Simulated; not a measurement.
**Geometry relaxation of Ga2AsP (part 1 of 2)**

Ga2AsP (4 atoms in the cell), computed with DFT, PBE, plane waves, PAW, no spin polarisation.

The structure derives from a Materials Project entry. Figures and captions count atoms from 1; the log counts them from 0 in places.

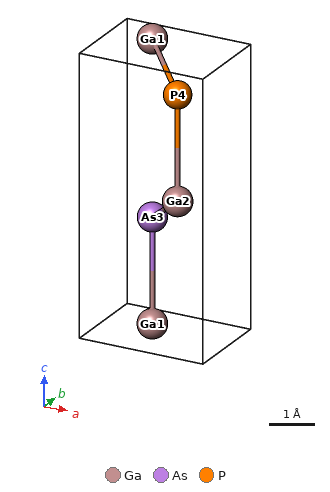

The starting structure (ball-and-stick view of the cell of the calculation, seen slightly off an axis; atoms are numbered from 1 in the order of the input). Near neighbours in the crystal (not all of them lie inside the picture): Ga has 1 As at 2.45 Å and 3 P at 2.43 Å; Ga has 3 As at 2.43 Å and 1 P at 2.45 Å; As has 4 Ga at 2.43 to 2.45 Å; P has 4 Ga at 2.43 to 2.45 Å.

Input:
```yaml
crystal:
  lattice:
    - [3.965235349, 0.0, 0.0]
    - [-1.9826176745, 3.4339945442, 0.0]
    - [0.0, 0.0, 6.5346037374]
  atoms:
    - { symbol: Ga, position: [0.3333333333, 0.6666666667, 0.9999088534] }
    - { symbol: Ga, position: [0.6666666667, 0.3333333333, 0.4999088534] }
    - { symbol: As, position: [0.3333333333, 0.6666666667, 0.3740911466] }
    - { symbol: P, position: [0.6666666667, 0.3333333333, 0.8740911466] }
  symmetry: { detect: false }
basis:
  ecutwfc: 420
kpoints:
  mp_grid: { grid: [12, 12, 6] }
hamiltonian:
  xc: pbe
scf:
  occupations: { method: gaussian, width: 0.1 }
  eigensolver: { kind: davidson }
  convergence: { dr2_threshold: 1.0e-06 }
output:
  forces: true
  eigenvalues: true
  stress: true
relax:
  adjacent_minimum: "off"
  f_tol: 0.01
  max_steps: 45
  cell: { stress_tol: 0.05 }
```

Command:
```bash
dft run input.yaml --threads 2 --pin off --max-ram 5120MiB --backend cpu --events-out ev --progress --plain --runs-dir out
```

Output:
```
Warning: scf.convergence.dr2_threshold = 1e-6 eV is looser than this run's default, which is 1e-7 eV or tighter. The error in the forces grows as the threshold's square root, so leave the key out unless less accurate forces are enough
Warning: relax.cell: scf.convergence.dr2_threshold = 1e-6 eV is looser than the 4e-10 eV advised for a relaxation that steers and ends on the stress (1e-10 eV for each atom of the cell: 4). What an SCF threshold leaves in a stress goes as its square root, and in the free energy as the threshold itself, and one threshold admits the most on a small cell: of the crystals measured, under no hybrid functional and no lock of the moments, on runs that ended without the residual-converged pass, on stresses that held no estimate of that error, the worst erred by over 100 MPa in a component at 1e-7 eV an atom and by under 5 at 1e-10. Set scf.convergence.dr2_threshold to 4e-10 eV or tighter. The threshold is an SCF's pass mark: one that does not reach it within its budget of iterations ends unconverged, or closes short of it on a stop that the run arms, and scf.convergence.dr2_threshold's page says what that costs each kind of run
the start keeps a symmetry that the run doesn't impose, so 4 atoms are moved at random by 1.00e-2 Å, to let the relaxation leave a saddle point. relax.escape_saddle: false keeps them in place
Engine: dft, aarch64-unknown-linux-gnu
Pseudopotentials: kind: paw
Pseudopotential: Ga, paw, valence charge 13, recommended cutoff 420 eV (normal), Ga.paw
Pseudopotential: As, paw, valence charge 15, recommended cutoff 420 eV (normal), As.paw
Pseudopotential: P, paw, valence charge 5, recommended cutoff 420 eV (normal), P.paw
Functional definition: PBE
  parameter kappa = 0.804
  parameter beta = 0.06672455060314922
  exchange = pbe_x(kappa = kappa, mu = beta*pi^2/3)
  correlation = pbe_c(beta = beta)
Crystal: 4 atoms, lattice volume = 88.979 Å³
Basis set: ecut = 420 eV, 1761 PW (Γ), exchange–correlation on 54×54×90 points (8 copies of the dense FFT grid, shifted against one another)
Bands: 28, of which v1, the nominal top of the filled ones, is band 23 counted from 1 (22 counted from 0)
Symmetry: 1 space group operations
k-points: 436 of 864 (time reversal used)
Non-local potential: Ga, projectors of the file, l = 0: 2, l = 1: 2, l = 2: 3, l = 3: 1
Non-local potential: As, projectors of the file, l = 0: 2, l = 1: 2, l = 2: 3, l = 3: 1
Non-local potential: P, projectors of the file, l = 0: 2, l = 1: 2, l = 2: 2
PAW form: soft (Blöchl's): semilocal exchange-correlation on the pseudo side does not see the compensation charge
PAW one-centre angular grid: Ga, 590 points (default); XC on 64 Gauss nodes
PAW one-centre angular grid: As, 590 points (default); XC on 64 Gauss nodes
PAW one-centre angular grid: P, 110 points (default); XC on 64 Gauss nodes
Initial density: superposition of atomic densities (neutral atoms: chi_scale 0, normalization atom), corrected by the library's trained network
Initial wavefunctions: pseudopotential atomic-orbital guess
Functional: x = pbe(κ = 0.804, μ = 0.2195149727645171), c = pbe(β = 0.06672455060314922)
SCF iter   1: F=—  HF=-13179.306353 eV  |F-HF|=—  |Δ(HF+E_count)|=         —  Δρ=1.37e-3  dr2=2.94e-3  ethr=1.77e-3  ⟨swp⟩=6.6  Hψ=49890  notcnv=0
preconditioner: auto → Resta (q_TF=auto, 2.444 Å⁻¹)  ε∞=3.8  [insulator: Δε(μ)=0.824 eV  Ē_g=14.128 eV  σ=0.100 eV  W_gap=1.00  n_scr=22 (ndim 8)  ℏωp=23.6 eV  f_vac=0.055  D(μ)=0.00/eV (n_scr^D=0)  ε∞_Penn≈3.8]
SCF iter   2: F=—  HF=-13179.306538 eV  |F-HF|=—  |Δ(HF+E_count)|=   1.84e-4  Δρ=6.60e-4  dr2=6.48e-4  ethr=6.39e-6  ⟨swp⟩=3.8  Hψ=31454  notcnv=0  defer=52
SCF iter   3: F=—  HF=-13179.306628 eV  |F-HF|=—  |Δ(HF+E_count)|=   9.05e-5  Δρ=2.28e-4  dr2=6.94e-5  ethr=1.41e-6  ⟨swp⟩=3.1  Hψ=26228  notcnv=0  defer=15
SCF iter   4: F=—  HF=-13179.306648 eV  |F-HF|=—  |Δ(HF+E_count)|=   1.98e-5  Δρ=1.08e-4  dr2=1.64e-5  ethr=1.51e-7  ⟨swp⟩=4.0  Hψ=33657  notcnv=0  defer=9
iter 5 solved again at ethr=1.61e-9 eV; its pass at ethr=3.57e-8 eV (dr2=7.42e-7 eV) is discarded
SCF iter   5: F=—  HF=-13179.306663 eV  |F-HF|=—  |Δ(HF+E_count)|=   1.48e-5  Δρ=3.62e-5  dr2=8.55e-7  ethr=1.61e-9  ⟨swp⟩=4.0  Hψ=56589  notcnv=0
SCF iter   6: F=-13179.306663 eV  HF=-13179.306663 eV  |F-HF|=2.26e-7  |Δ(HF+E_count)|=   1.36e-7  Δρ=1.41e-5  dr2=1.40e-7  ethr=1.61e-9  ⟨swp⟩=4.0  Hψ=37711  notcnv=0
the search or the solves at the SCF's close seem to have found levels that the self-consistency loop had missed (the run counts 1). By its estimate they hold under 1e-12 electrons; where the run keeps them, the occupations were computed again with them
SCF 1 converged in 6 iterations: F = -13179.306663 eV  dr2 = 1.40e-7
  Residual-converged pass: ⟨swp⟩=2.8  Hψ=17388  notcnv=0  max |occ|·‖R‖ = 2.1e-5 eV (tolerance 2.1e-5 eV)  dr2=1.40e-7  dr2_onsite=1.14e-7  max |Δocc| = 5.8e-13
  greatest PAW one-centre occupation: 0.999 electrons in one spin orbital (limit 2), on the As atom at site 2 (counted from 0), in its partial waves of l = 2
relax step   1: F+E_penalty+E_count = -13179.30666304 eV  Δ(F+E_penalty+E_count) = +0.000e0 eV  max|allowed force component| = 6.141e-1 eV/Å  Δτ_max = 0.0000 Å  P = +0.098 GPa  Ω = 88.979 Å³  (6 SCF iters, accepted)
Crystal: 4 atoms, lattice volume = 89.071 Å³
Initial density: handed on by an earlier stage of this run
Initial wavefunctions: those handed on with the density
iter 1 solved again at ethr=2.80e-5 eV; its pass at ethr=1.00e-1 eV (dr2=1.29e-2 eV) is discarded
SCF iter   1: F=—  HF=-13179.338579 eV  |F-HF|=—  |Δ(HF+E_count)|=         —  Δρ=4.81e-3  dr2=1.61e-2  ethr=2.80e-5  ⟨swp⟩=6.9  Hψ=63705  notcnv=0
preconditioner: auto → Resta (q_TF=auto, 2.444 Å⁻¹)  ε∞=3.8  [insulator: Δε(μ)=0.770 eV  Ē_g=14.110 eV  σ=0.100 eV  W_gap=1.00  n_scr=22 (ndim 8)  ℏωp=23.6 eV  f_vac=0.051  D(μ)=0.00/eV (n_scr^D=0)  ε∞_Penn≈3.8]
SCF iter   2: F=—  HF=-13179.335276 eV  |F-HF|=—  |Δ(HF+E_count)|=   3.30e-3  Δρ=2.48e-3  dr2=3.80e-3  ethr=2.80e-5  ⟨swp⟩=3.0  Hψ=23526  notcnv=0
SCF iter   3: F=—  HF=-13179.334753 eV  |F-HF|=—  |Δ(HF+E_count)|=   5.22e-4  Δρ=5.66e-4  dr2=3.81e-4  ethr=8.26e-6  ⟨swp⟩=3.5  Hψ=29137  notcnv=0  defer=53
SCF iter   4: F=—  HF=-13179.334630 eV  |F-HF|=—  |Δ(HF+E_count)|=   1.24e-4  Δρ=2.90e-4  dr2=1.24e-4  ethr=8.27e-7  ⟨swp⟩=4.0  Hψ=35781  notcnv=0
SCF iter   5: F=—  HF=-13179.334605 eV  |F-HF|=—  |Δ(HF+E_count)|=   2.46e-5  Δρ=1.05e-4  dr2=2.00e-5  ethr=2.70e-7  ⟨swp⟩=3.0  Hψ=25012  notcnv=0
SCF iter   6: F=—  HF=-13179.334608 eV  |F-HF|=—  |Δ(HF+E_count)|=   2.90e-6  Δρ=4.67e-5  dr2=2.04e-6  ethr=4.35e-8  ⟨swp⟩=4.0  Hψ=31237  notcnv=0
SCF iter   7: F=-13179.334609 eV  HF=-13179.334609 eV  |F-HF|=3.41e-7  |Δ(HF+E_count)|=   9.05e-7  Δρ=1.52e-5  dr2=2.97e-7  ethr=4.44e-9  ⟨swp⟩=3.5  Hψ=28767  notcnv=0
SCF 2 converged in 7 iterations: F = -13179.334609 eV  dr2 = 2.97e-7
  Residual-converged pass: ⟨swp⟩=3.1  Hψ=31136  notcnv=0  max |occ|·‖R‖ = 2.1e-5 eV (tolerance 2.1e-5 eV)  dr2=2.96e-7  dr2_onsite=5.92e-7  max |Δocc| = 2.2e-10
relax step   2: F+E_penalty+E_count = -13179.33460864 eV  Δ(F+E_penalty+E_count) = -2.795e-2 eV  max|allowed force component| = 9.380e-2 eV/Å  Δτ_max = 0.0505 Å  P = -0.110 GPa  Ω = 89.071 Å³  energy of the carried Pulay correction = -1.977e-5 eV  (7 SCF iters, accepted)
Crystal: 4 atoms, lattice volume = 88.974 Å³
iter 1 solved again at ethr=3.15e-7 eV; its pass at ethr=1.00e-1 eV (dr2=1.45e-4 eV) is discarded
SCF iter   1: F=—  HF=-13179.335290 eV  |F-HF|=—  |Δ(HF+E_count)|=         —  Δρ=3.39e-4  dr2=1.06e-4  ethr=3.15e-7  ⟨swp⟩=10.4  Hψ=74054  notcnv=15
preconditioner: auto → Resta (q_TF=auto, 2.444 Å⁻¹)  ε∞=3.8  [insulator: Δε(μ)=0.705 eV  Ē_g=14.103 eV  σ=0.100 eV  W_gap=1.00  n_scr=22 (ndim 8)  ℏωp=23.6 eV  f_vac=0.050  D(μ)=0.00/eV (n_scr^D=0)  ε∞_Penn≈3.8]
SCF iter   2: F=—  HF=-13179.335281 eV  |F-HF|=—  |Δ(HF+E_count)|=   9.24e-6  Δρ=1.85e-4  dr2=2.73e-5  ethr=2.29e-7  ⟨swp⟩=3.0  Hψ=22921  notcnv=0
iter 3 solved again at ethr=2.58e-9 eV; its pass at ethr=5.93e-8 eV (dr2=1.18e-6 eV) is discarded
SCF iter   3: F=—  HF=-13179.335279 eV  |F-HF|=—  |Δ(HF+E_count)|=   1.73e-6  Δρ=4.29e-5  dr2=1.36e-6  ethr=2.58e-9  ⟨swp⟩=4.0  Hψ=59874  notcnv=0
SCF iter   4: F=-13179.335278 eV  HF=-13179.335279 eV  |F-HF|=1.52e-7  |Δ(HF+E_count)|=   3.54e-7  Δρ=2.39e-5  dr2=4.44e-7  ethr=2.58e-9  ⟨swp⟩=4.0  Hψ=35946  notcnv=0
SCF 3 converged in 4 iterations: F = -13179.335278 eV  dr2 = 4.44e-7
  Residual-converged pass: ⟨swp⟩=3.0  Hψ=19200  notcnv=0  max |occ|·‖R‖ = 2.1e-5 eV (tolerance 2.1e-5 eV)  dr2=4.43e-7  dr2_onsite=1.76e-7  max |Δocc| = 1.5e-12
relax step   3: F+E_penalty+E_count = -13179.33527840 eV  Δ(F+E_penalty+E_count) = -6.698e-4 eV  max|allowed force component| = 1.504e-2 eV/Å  Δτ_max = 0.0069 Å  P = -0.024 GPa  Ω = 88.974 Å³  energy of the carried Pulay correction = +1.105e-6 eV  (4 SCF iters, accepted)
Crystal: 4 atoms, lattice volume = 88.943 Å³
iter 1 solved again at ethr=3.82e-8 eV; its pass at ethr=1.00e-1 eV (dr2=1.76e-5 eV) is discarded
SCF iter   1: F=—  HF=-13179.335305 eV  |F-HF|=—  |Δ(HF+E_count)|=         —  Δρ=1.43e-4  dr2=6.21e-6  ethr=3.82e-8  ⟨swp⟩=8.3  Hψ=65437  notcnv=3
preconditioner: auto → Resta (q_TF=auto, 2.444 Å⁻¹)  ε∞=3.8  [insulator: Δε(μ)=0.713 eV  Ē_g=14.105 eV  σ=0.100 eV  W_gap=1.00  n_scr=22 (ndim 8)  ℏωp=23.6 eV  f_vac=0.050  D(μ)=0.00/eV (n_scr^D=0)  ε∞_Penn≈3.8]
SCF iter   2: F=—  HF=-13179.335314 eV  |F-HF|=—  |Δ(HF+E_count)|=   8.69e-6  Δρ=7.49e-5  dr2=1.91e-6  ethr=1.35e-8  ⟨swp⟩=2.0  Hψ=22236  notcnv=0
SCF iter   3: F=-13179.335314 eV  HF=-13179.335314 eV  |F-HF|=2.81e-7  |Δ(HF+E_count)|=   3.74e-7  Δρ=1.47e-5  dr2=1.95e-7  ethr=4.16e-9  ⟨swp⟩=4.0  Hψ=32061  notcnv=0
SCF 4 converged in 3 iterations: F = -13179.335314 eV  dr2 = 1.95e-7
  Residual-converged pass: ⟨swp⟩=3.1  Hψ=27927  notcnv=0  max |occ|·‖R‖ = 2.1e-5 eV (tolerance 2.1e-5 eV)  dr2=2.03e-7  dr2_onsite=2.75e-7  max |Δocc| = 3.1e-13
relax step   4: F+E_penalty+E_count = -13179.33531380 eV  Δ(F+E_penalty+E_count) = -3.540e-5 eV  max|allowed force component| = 3.724e-3 eV/Å  Δτ_max = 0.0017 Å  P = -0.001 GPa  Ω = 88.943 Å³  energy of the carried Pulay correction = +7.798e-6 eV  (3 SCF iters, accepted)
Initial wavefunctions: pseudopotential atomic-orbital guess (no wavefunctions were taken with the density)
iter 1 solved again at ethr=1.05e-5 eV; its pass at ethr=1.00e-1 eV (dr2=4.85e-3 eV) is discarded
SCF iter   1: F=—  HF=-13179.335296 eV  |F-HF|=—  |Δ(HF+E_count)|=         —  Δρ=1.51e-5  dr2=2.03e-7  ethr=1.05e-5  ⟨swp⟩=2.1  Hψ=123336  notcnv=0
eigensolver tolerance schedule: the retry pair's looser diagonalisation over-reported the residual by 22315.22 of it (diagonalisation noise at an unbounded share of the residual, at the tolerance the schedule requests for it); recorded, not acted on — ethr = c·dr2/N_el stays at c = 1.0e-1
SCF iter   2: F=-13179.335306 eV  HF=-13179.335306 eV  |F-HF|=1.35e-8  |Δ(HF+E_count)|=   9.59e-6  Δρ=8.15e-6  dr2=5.44e-8  ethr=4.42e-10  ⟨swp⟩=4.8  Hψ=40243  notcnv=0
SCF 5 converged in 2 iterations: F = -13179.335306 eV  dr2 = 5.44e-8
  Residual-converged pass: ⟨swp⟩=2.1  Hψ=16745  notcnv=0  max |occ|·‖R‖ = 2.1e-5 eV (tolerance 2.1e-5 eV)  dr2=5.45e-8  dr2_onsite=1.48e-8  max |Δocc| = 4.6e-14
relax step   5: F+E_penalty+E_count = -13179.33530564 eV  Δ(F+E_penalty+E_count) = +8.164e-6 eV  max|allowed force component| = 3.848e-3 eV/Å  Δτ_max = 0.0000 Å  P = -0.001 GPa  Ω = 88.943 Å³  stress off target by 1.50e-2 GPa  SCF on the basis re-selected at this cell (its energy is not comparable with the rows above)  (2 SCF iters)
```

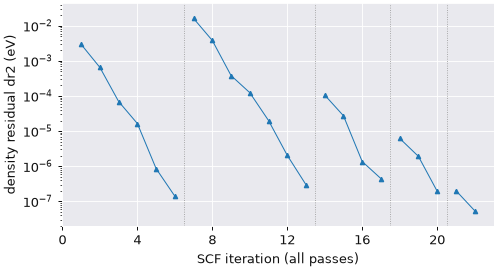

Convergence of the self-consistent field: density residual dr2 against the SCF iteration. The dotted lines part the SCF passes of the relaxation: geometry steps, rejected trials and re-solves on a re-selected basis. The 5 passes take 2 to 7 iterations each, 22 in all.

The run behind this (4 atoms in its input) needed 4.6 min of wall time on 2 threads of Arm Neoverse V2, with a peak memory of 0.79 GiB. The host was shared, so the time is rough. The program was a development build.
